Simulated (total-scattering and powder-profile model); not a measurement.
# Reading crystallite size from peak widths: Sr₂Si

Sr₂Si, hexagonal, space group P6₃/mmc (No. 194), a = 5.414 Å and c = 7.551 Å (computed by DFT). The lines were simulated for X-rays of 0.3542 Å with everything equal but the crystallites: large ones, ones of 30 nm and 8 nm, and ones with a microstrain of 0.4 %. The left panel shows the shape that the simulation gives one line, without its neighbours; the right one shows the widths of all lines.

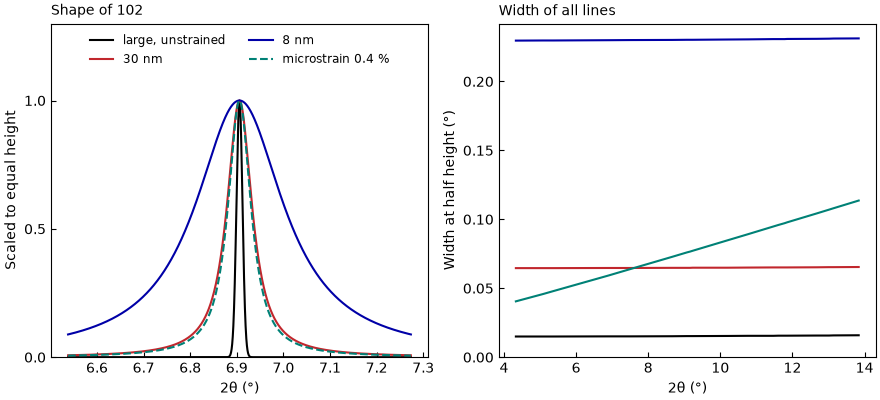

(102) at 6.9° is 0.015° wide for large, unstrained crystallites, which is the instrument's share, and 0.230° for crystallites of 8 nm. Scherrer's formula D = 0.9λ/(β cos θ), with the difference of 0.215° as β, gives 8.5 nm, close to the 8 nm put in. Microstrain, a spread of the lattice constants, broadens lines by 4ε tan θ and so acts most at high angles (0.041° to 0.114° wide over this range at 0.4 %), while the size broadens them by 1/cos θ, nearly evenly at low angles. That difference tells the two apart. The run says nothing on whether this crystal structure is the stable one.
